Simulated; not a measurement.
# How the atoms sit in Tc

Tc (space group P6₃/mmc, No. 194), a = 2.711 Å and c = 4.329 Å. Cell and atoms were relaxed with LDA.

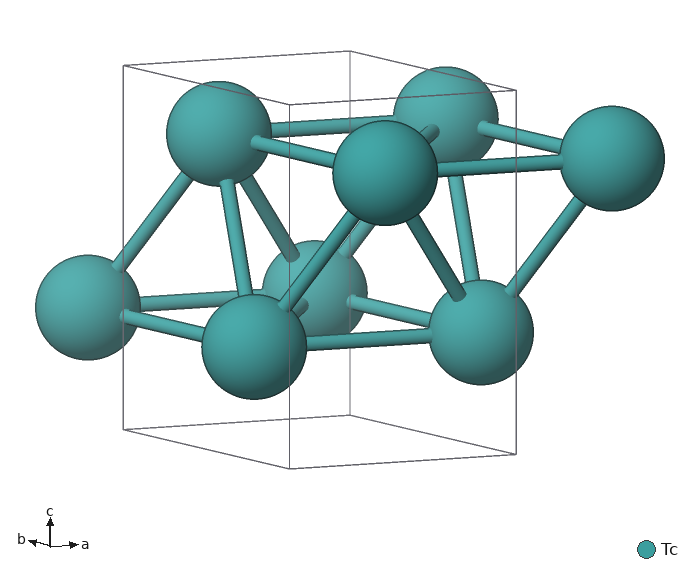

The frame is the conventional cell.

Around each Tc lie twelve Tc, at the corners of an anticuboctahedron, 2.67–2.71 Å away.

The conventional cell holds 2 formula units in 27.6 Å³, which makes a density of 11.80 g/cm³.

Measured cost: 30 s on 4 threads of Intel Xeon at 2.70GHz, shared host (cell relaxation, LDA, Tc, 2 atoms, k-mesh 15×15×8, cutoff 1197.3 eV).
